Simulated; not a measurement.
Al$_{23}$SiN$_{24}$ (charge −1): geometry relaxation (part 1 of 3)

Al$_{23}$SiN$_{24}$ (defect cell, 48 atoms in the cell, total charge −1), computed with DFT PBE, scalar-relativistic, plane waves, PAW, no spin polarisation.

The structure derives from a Materials Project entry. It belongs to a series of runs on one base structure; here: Si on a Al site (b), charge -1, atoms relaxed at the host's cell.

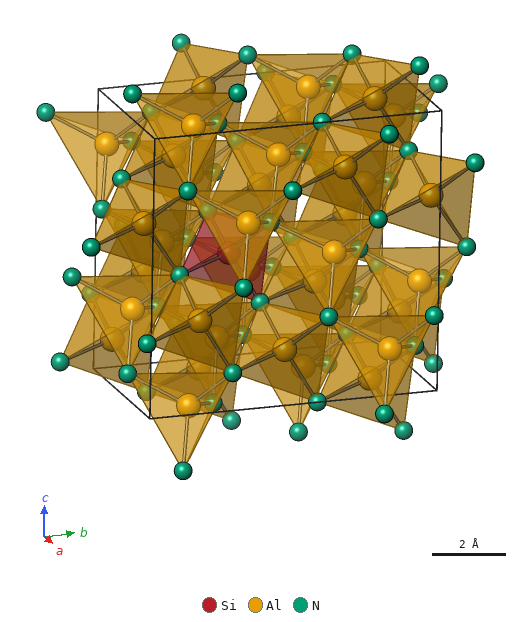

Figure 1. The structure as given in the input (polyhedral view of the cell of the calculation, seen slightly off an axis; polyhedra are completed across the faces of the cell). An atom can appear more than once, as a periodic image.

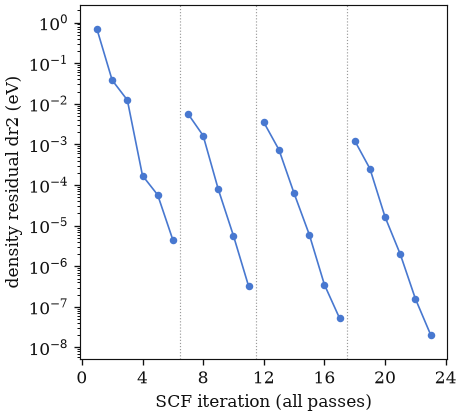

Figure 2. Convergence of the self-consistent field: density residual dr2 against the SCF iteration. The dotted lines part the SCF passes of the relaxation: geometry steps, rejected trials and re-solves on a re-selected basis. The passes take 6, 5, 6 and 6 iterations.

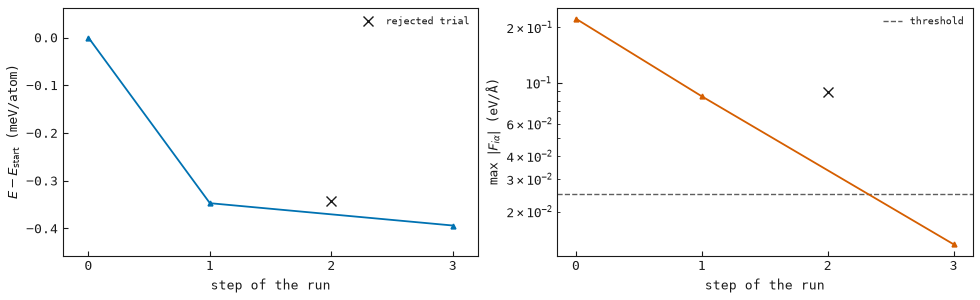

Figure 3. Progress of the relaxation, step by step (the first geometry is step 0 here and step 1 in the log).

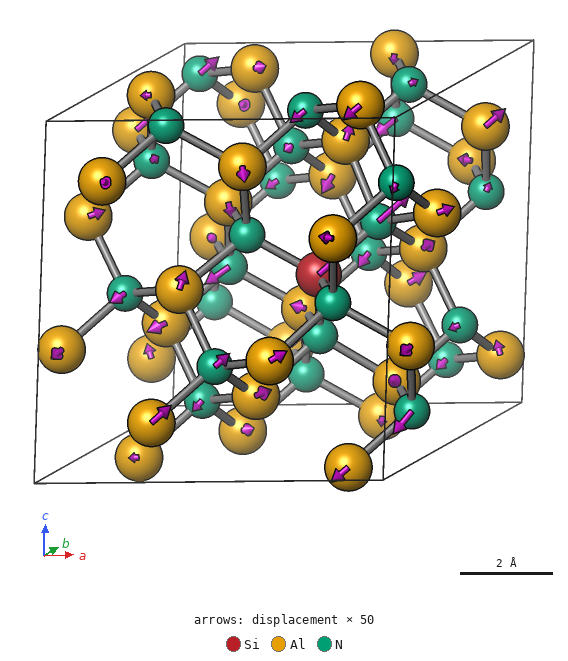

Figure 4. The starting structure with the displacements as pink arrows, magnified 50 times (ball-and-stick view of the cell of the calculation, seen slightly off an axis). The largest move is that of Si1, 0.021 Å. Largest moves by element: Si 0.021 Å, N 0.019 Å, Al 0.013 Å. The lattice vectors keep their values. Among the contacts that change: Al21–N40 1.957 → 1.951 Å, Si1–N37 1.794 → 1.798 Å, Al21–N36 1.890 → 1.894 Å. The energy falls by 0.4 meV per atom in 3 geometry steps. The largest force component goes from 0.22 to 0.013 eV/Å. The line search rejected the trial step at point 2 (counted from 0) and went back. (Atoms are counted from 1 in the order of the input.)

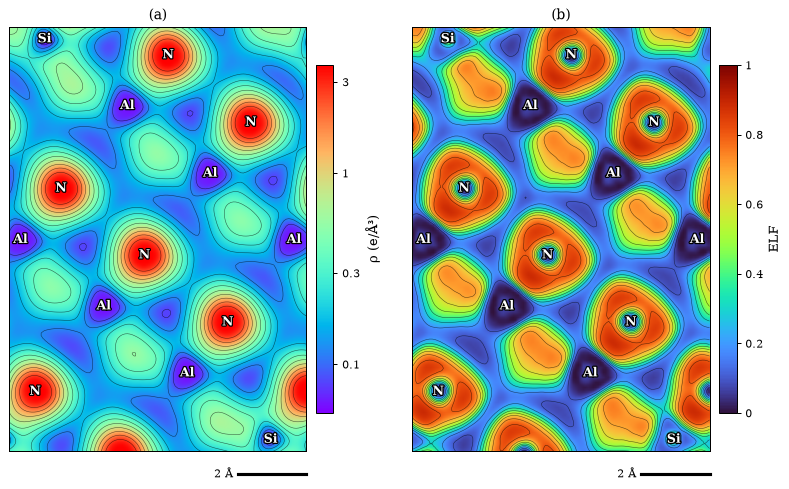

Figure 5. (a) valence electron density; (b) electron localisation function on the (11̄0) plane of the calculation cell. Atoms in the plane: Si, Al and N. Al–N (1.91 Å): ρ at the midpoint is about 0.66 e/Å³; the ELF peaks at about 0.90 between the atoms, which marks a shared but strongly polarised pair. Away from the nuclei the density in this plane falls to 0.08 e/Å³ at its lowest. Core electrons are frozen (PAW), so the fields are smoothed inside the atomic spheres.

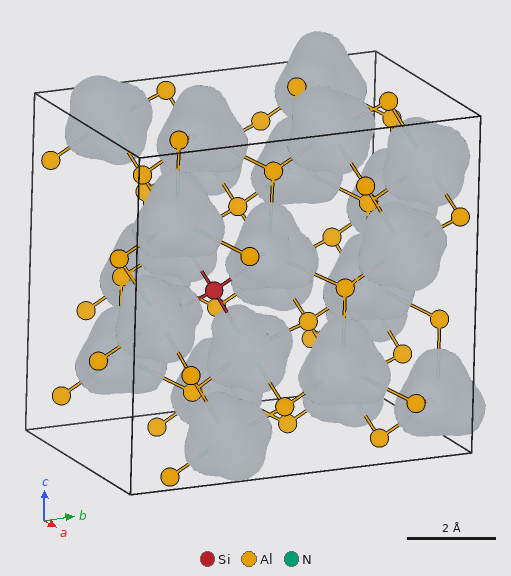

Figure 6. Isosurface of the electron localisation function at 0.75 (grey), seen slightly off an axis. Only the valence region is drawn (cores and ρ < 0.01 e/Å³ removed). Sticks mark near contacts. The outline is the calculation cell. Values along the shortest contacts: Si–N (1.79 Å): the ELF peaks at about 0.90 between the atoms (a polar covalent bond). Al–N (1.89 Å): the ELF is about 0.85 at the midpoint.

The input that produced these results follows, with the program's output.

The input:
```yaml
crystal:
  lattice:
    - [3.1302084199, -5.4216800216, 5.0180433219]
    - [3.1302084199, 5.4216800216, 5.0180433219]
    - [-6.2604168399, 0.0, 5.0180433219]
  atoms:
    - { symbol: Si, position: [0.666204408, 0.3328710747, 0.4995377414] }
    - { symbol: Al, position: [0.9995973761, 0.6662640428, 0.8329307094] }
    - { symbol: Al, position: [0.3341232164, 0.5013461744, 0.6662033846] }
    - { symbol: Al, position: [0.8346795077, 0.499536718, 0.1674565498] }
    - { symbol: Al, position: [0.1679955895, 0.3337422566, 0.9989955764] }
    - { symbol: Al, position: [0.5002796512, 0.6670499686, 0.3350603204] }
    - { symbol: Al, position: [0.8328700513, 1.0007898831, 0.668012841] }
    - { symbol: Al, position: [0.165662243, 0.8346622562, 0.5004089233] }
    - { symbol: Al, position: [0.5017269871, 0.1669463179, 0.8337166353] }
    - { symbol: Al, position: [0.6670755899, 0.8323289097, 1.0013289228] }
    - { symbol: Al, position: [1.0003833019, 0.1683936537, 0.3336129845] }
    - { symbol: Al, position: [0.3312392222, 0.9979058889, 0.1645725555] }
    - { symbol: Al, position: [0.6652696578, 0.4993687516, 0.8334132575] }
    - { symbol: Al, position: [0.9994153007, 0.8330818898, 0.1664260961] }
    - { symbol: Al, position: [0.3330927628, 0.6660819674, 0.9997485564] }
    - { symbol: Al, position: [0.8327020849, 0.6667465908, 0.4986029911] }
    - { symbol: Al, position: [0.1674336886, 0.5008913926, 0.3340393611] }
    - { symbol: Al, position: [0.5007060278, 0.8341003553, 0.6675580592] }
    - { symbol: Al, position: [0.8342247259, 0.1673726944, 1.0007670219] }
    - { symbol: Al, position: [0.1664152231, 0.9997594295, 0.832748634] }
    - { symbol: Al, position: [0.4984334126, 0.3302839349, 0.1668375083] }
    - { symbol: Al, position: [0.6636172683, 1.0001708416, 0.331766746] }
    - { symbol: Al, position: [1.0000799242, 0.3319363244, 0.6660354183] }
    - { symbol: Al, position: [0.3335041749, 0.1651000793, 0.4969506016] }
    - { symbol: "N", position: [0.7854548282, 0.4521214949, 0.6187881616] }
    - { symbol: "N", position: [0.126500941, 0.7931676077, 0.9598342743] }
    - { symbol: "N", position: [0.460684679, 0.6271803223, 0.7932148247] }
    - { symbol: "N", position: [0.9605136556, 0.626548158, 0.2940180123] }
    - { symbol: "N", position: [0.2946796613, 0.4603522374, 0.1278494248] }
    - { symbol: "N", position: [0.627489211, 0.7945999184, 0.4609159008] }
    - { symbol: "N", position: [0.9598814913, 0.1273513457, 0.7938469889] }
    - { symbol: "N", position: [0.2945160915, 0.9613463279, 0.6270189041] }
    - { symbol: "N", position: [0.6275825675, 0.2941558776, 0.9612665851] }
    - { symbol: "N", position: [0.7936855707, 0.9611827581, 0.1280129946] }
    - { symbol: "N", position: [0.1279332518, 0.2942492341, 0.4608225443] }
    - { symbol: "N", position: [0.4581517551, 0.1248184218, 0.2914850884] }
    - { symbol: "N", position: [0.4714911154, 0.2950740135, 0.6186355844] }
    - { symbol: "N", position: [0.7929767426, 0.6248085332, 0.9601992555] }
    - { symbol: "N", position: [0.1268659222, 0.4596434092, 0.7914751999] }
    - { symbol: "N", position: [0.6284073468, 0.4519689177, 0.3048244488] }
    - { symbol: "N", position: [0.9613956967, 0.2942854667, 0.1275064204] }
    - { symbol: "N", position: [0.2941730871, 0.6280623634, 0.4609521334] }
    - { symbol: "N", position: [0.6276188001, 0.9608397537, 0.7947290301] }
    - { symbol: "N", position: [0.9581418666, 0.7935325889, 0.6263100759] }
    - { symbol: "N", position: [0.2944128314, 0.127440363, 0.9579688771] }
    - { symbol: "N", position: [0.4607736964, 0.7913022104, 0.1277461647] }
    - { symbol: "N", position: [0.7853022511, 0.1381577821, 0.4617406802] }
    - { symbol: "N", position: [0.1246355438, 0.9610794981, 0.2941070297] }
  host:
    lattice:
      - [3.1302084199, 0.0, 0.0]
      - [-1.56510421, 2.7108400108, 0.0]
      - [0.0, 0.0, 5.0180433219]
    atoms:
      - { symbol: Al, position: [0.6666666667, 0.3333333333, 0.4992342259] }
      - { symbol: Al, position: [0.3333333333, 0.6666666667, 0.9992342259] }
      - { symbol: "N", position: [0.6666666667, 0.3333333333, 0.8807657741] }
      - { symbol: "N", position: [0.3333333333, 0.6666666667, 0.3807657741] }
total_charge: -1
basis:
  ecutwfc: 420
  xc_grid: 2
kpoints:
  mp_grid: { grid: [2, 2, 2], shift: [0.5, 0.5, 0.5] }
hamiltonian:
  xc: pbe
scf:
  occupations: { method: gaussian, width: 0.01 }
output:
  forces: true
  stress: false
  eigenvalues: true
  charged_corrections:
    defect_position: [0.66641141, 0.33307808, 0.49974474]
    epsilon: [[8.2944, 0.0, 0.0], [0.0, 8.2944, 0.0], [0.0, 0.0, 9.8365]]
  write_density: true
  write_potential: true
  elf: true
  volumetric_format: npy
relax:
  adjacent_minimum: "off"
  f_tol: 0.025
  max_steps: 45
```

Launched with:
```bash
dft run input.yaml --threads 4 --pin off --max-ram 10240MiB --backend cpu --events-out ev --progress --plain --runs-dir out
```

What the program printed:
```
Engine: dft, aarch64-unknown-linux-gnu
Pseudopotentials: kind: paw
Pseudopotential: Si, paw, valence charge 4, recommended cutoff 420 eV (normal), Si.paw
Pseudopotential: Al, paw, valence charge 3, recommended cutoff 420 eV (normal), Al.paw
Pseudopotential: N, paw, valence charge 5, recommended cutoff 420 eV (normal), N.paw
Functional definition: PBE
  parameter kappa = 0.804
  parameter beta = 0.06672455060314922
  exchange = pbe_x(kappa = kappa, mu = beta*pi^2/3)
  correlation = pbe_c(beta = beta)
Crystal: 48 atoms, lattice volume = 510.967 Å³
Basis set: ecut = 420 eV, 9983 PW (Γ), exchange–correlation on 108×108×108 points (8 copies of the dense FFT grid, shifted against one another)
Bands: 145, of which v1, the nominal top of the filled ones, is band 97 counted from 1 (96 counted from 0)
Symmetry: 3 space group operations
Space group: R3 (ITA 146), of the structure as read, at distance tolerance 8.0e-5 Å
k-points: 2 of 8 (time reversal used)
Non-local potential: Si, projectors of the file, l = 0: 2, l = 1: 2, l = 2: 2
Non-local potential: Al, projectors of the file, l = 0: 2, l = 1: 2, l = 2: 1
Non-local potential: N, projectors of the file, l = 0: 2, l = 1: 2, l = 2: 1
PAW form: soft (Blöchl's): semilocal exchange-correlation on the pseudo side does not see the compensation charge
PAW one-centre angular grid: Si, 110 points (default); XC on 64 Gauss nodes
PAW one-centre angular grid: Al, 110 points (default); XC on 64 Gauss nodes
PAW one-centre angular grid: N, 110 points (default); XC on 64 Gauss nodes
Initial density: superposition of atomic densities (neutral atoms scaled as one to the charged cell's electrons: chi_scale 0, normalization atom), corrected by the library's trained network
Initial wavefunctions: pseudopotential atomic-orbital guess
Functional: x = pbe(κ = 0.804, μ = 0.2195149727645171), c = pbe(β = 0.06672455060314922)
SCF iter   1: F=—  HF=-22265.362228 eV  |F-HF|=—  |Δ(HF+E_count)|=         —  Δρ=1.04e-2  dr2=6.83e-1  ethr=1.77e-3  ⟨swp⟩=6.0  Hψ=1320  notcnv=0  defer=38
preconditioner: auto → Resta (q_TF=auto, 2.322 Å⁻¹)  ε∞=4.2  [insulator: Δε(μ)=0.061 eV  Ē_g=12.891 eV  σ=0.010 eV  W_gap=1.00  n_scr=98 (ndim 8)  ℏωp=22.9 eV  f_vac=0.000  D(μ)=0.01/eV (n_scr^D=0)  ε∞_Penn≈4.2]
SCF iter   2: F=—  HF=-22265.183484 eV  |F-HF|=—  |Δ(HF+E_count)|=   1.79e-1  Δρ=2.76e-3  dr2=3.82e-2  ethr=3.52e-4  ⟨swp⟩=2.0  Hψ=469  notcnv=0  defer=84
SCF iter   3: F=—  HF=-22265.186055 eV  |F-HF|=—  |Δ(HF+E_count)|=   2.57e-3  Δρ=1.53e-3  dr2=1.24e-2  ethr=1.97e-5  ⟨swp⟩=2.0  Hψ=288  notcnv=0  defer=84
SCF iter   4: F=—  HF=-22265.188089 eV  |F-HF|=—  |Δ(HF+E_count)|=   2.03e-3  Δρ=1.91e-4  dr2=1.71e-4  ethr=6.38e-6  ⟨swp⟩=2.5  Hψ=388  notcnv=0  defer=84
SCF iter   5: F=—  HF=-22265.188206 eV  |F-HF|=—  |Δ(HF+E_count)|=   1.17e-4  Δρ=1.05e-4  dr2=5.73e-5  ethr=8.80e-8  ⟨swp⟩=2.0  Hψ=402  notcnv=0  defer=84
SCF iter   6: F=-22265.188198 eV  HF=-22265.188200 eV  |F-HF|=2.17e-6  |Δ(HF+E_count)|=   5.65e-6  Δρ=3.21e-5  dr2=4.49e-6  ethr=8.05e-9  ⟨swp⟩=20.0  Hψ=2798  notcnv=0
SCF 1 converged in 6 iterations: F = -22265.188198 eV  dr2 = 4.49e-6
  greatest PAW one-centre occupation: 0.791 electrons in one spin orbital (limit 2), on the N atom at site 38 (counted from 0), in its partial waves of l = 0
relax step   1: F+E_penalty+E_count = -22265.18819823 eV  Δ(F+E_penalty+E_count) = +0.000e0 eV  max|allowed force component| = 2.230e-1 eV/Å  Δτ_max = 0.0000 Å  (6 SCF iters, dr2 threshold 1.56e-5 eV, accepted)
Initial density: handed on by an earlier stage of this run
Initial wavefunctions: those handed on with the density
iter 1 solved again at ethr=2.93e-6 eV; its pass at ethr=3.10e-3 eV (dr2=5.69e-3 eV) is discarded
SCF iter   1: F=—  HF=-22265.206666 eV  |F-HF|=—  |Δ(HF+E_count)|=         —  Δρ=1.09e-3  dr2=5.68e-3  ethr=2.93e-6  ⟨swp⟩=2.5  Hψ=810  notcnv=0  defer=83
preconditioner: auto → Resta (q_TF=auto, 2.322 Å⁻¹)  ε∞=4.1  [insulator: Δε(μ)=0.109 eV  Ē_g=12.954 eV  σ=0.010 eV  W_gap=1.00  n_scr=98 (ndim 8)  ℏωp=22.9 eV  f_vac=0.000  D(μ)=0.00/eV (n_scr^D=0)  ε∞_Penn≈4.1]
SCF iter   2: F=—  HF=-22265.205508 eV  |F-HF|=—  |Δ(HF+E_count)|=   1.16e-3  Δρ=6.03e-4  dr2=1.65e-3  ethr=2.93e-6  ⟨swp⟩=2.0  Hψ=384  notcnv=0  defer=83
SCF iter   3: F=—  HF=-22265.204866 eV  |F-HF|=—  |Δ(HF+E_count)|=   6.42e-4  Δρ=1.29e-4  dr2=7.82e-5  ethr=8.50e-7  ⟨swp⟩=2.0  Hψ=369  notcnv=0  defer=83
SCF iter   4: F=—  HF=-22265.204852 eV  |F-HF|=—  |Δ(HF+E_count)|=   1.33e-5  Δρ=3.79e-5  dr2=5.63e-6  ethr=4.03e-8  ⟨swp⟩=2.0  Hψ=400  notcnv=0  defer=83
SCF iter   5: F=-22265.204853 eV  HF=-22265.204853 eV  |F-HF|=4.52e-8  |Δ(HF+E_count)|=   6.45e-7  Δρ=8.20e-6  dr2=3.22e-7  ethr=1.60e-9  ⟨swp⟩=18.5  Hψ=2452  notcnv=0
SCF 2 converged in 5 iterations: F = -22265.204853 eV  dr2 = 3.22e-7
  greatest PAW one-centre occupation: 0.791 electrons in one spin orbital (limit 2), on the N atom at site 43 (counted from 0), in its partial waves of l = 0
relax step   2: F+E_penalty+E_count = -22265.20485307 eV  Δ(F+E_penalty+E_count) = -1.665e-2 eV  max|allowed force component| = 8.449e-2 eV/Å  Δτ_max = 0.0179 Å  (5 SCF iters, dr2 threshold 3.11e-6 eV, accepted)
```

Timing: a run of the PBE relaxation behind this (48 atoms in its input) took 35 s of wall time on 4 threads of Arm Neoverse V1, with a peak memory of 1 GiB. The machine was shared with other jobs. The program was a development build.
